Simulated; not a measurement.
# V₂Co₂O₇: crystal structure

V₂Co₂O₇ in the monoclinic space group P2₁/c; a = 6.516 Å, b = 8.195 Å, c = 9.267 Å and β = 99.1°. Cell and atoms were relaxed with PBEsol.

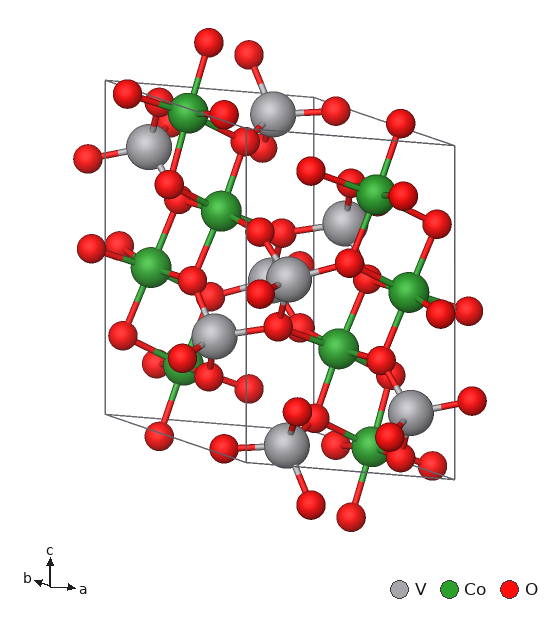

The frame is the conventional cell. Atoms beyond the cell are drawn where they complete the neighbours of those inside.

## Read from the plot

1. How many O atoms surround each V, and how are they arranged?
2. By how many O atoms is Co surrounded, and in which shape?

## Answers

1. Four O, at the corners of a distorted tetrahedron, 1.65–1.83 Å away.
2. Six O, at the corners of a distorted octahedron, 1.93–2.11 Å away.

The run (cell relaxation, PBEsol, spin-polarised, V2Co2O7, 44 atoms, k-mesh 4×4×3, cutoff 420 eV) took 9.7 min on 8 threads of Intel Xeon Platinum 8559C (Emerald Rapids), shared host.
